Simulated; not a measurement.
# HfNBr: X-ray emission and the states behind it

HfNBr, orthorhombic, space group Pmmn (No. 59), with a = 3.561 Å, b = 4.117 Å and c = 8.644 Å. Computed with r²SCAN (a plane-wave cutoff of 500 eV and 8 × 8 × 4 k-points); the density of states was taken on 12 × 10 × 6 k-points. Each emission line was made from the density of states around the emitting atom, broadened by 0.8 eV (Gaussian, full width), by the core hole's lifetime and by 0.08 eV more for each eV of depth, for the lifetime of the hole that is left in the band, without transition matrix elements; energies count from the valence-band top, not from the core level.

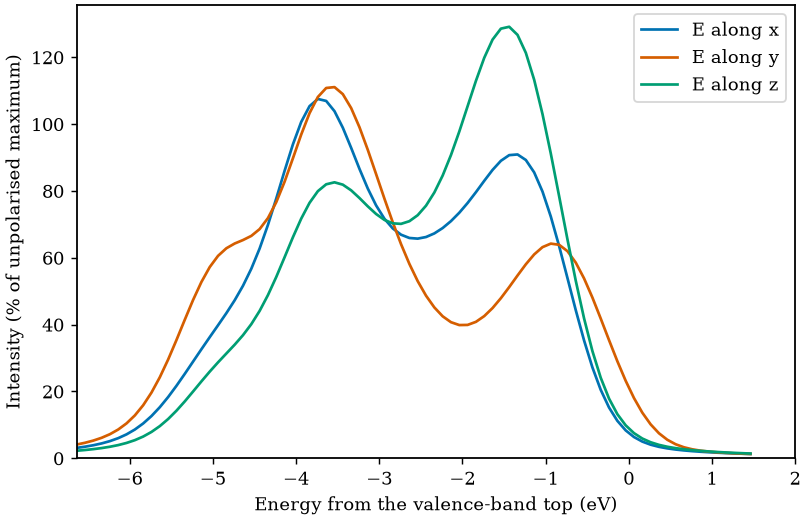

Peaks of over 60 % of a curve's maximum lie at −3.7 and −1.3 eV with E along x; −3.5 eV with E along y; −3.5 and −1.4 eV with E along z. The N K line shows p states of N, and light polarised along an axis picks the p orbitals that point along it. The difference between the curves is the anisotropy of these orbitals in the crystal.

The run has no spin–orbit coupling, which matters for Hf.

Cost of the run (SCF, fields at the nuclei and DOS, r2SCAN, HfBrN, 6 atoms, k-mesh 8×8×4, cutoff 500 eV, dense mesh 12×10×6): 21 s of wall time on 4 threads of Intel Xeon Platinum 8488C (Sapphire Rapids), shared host.
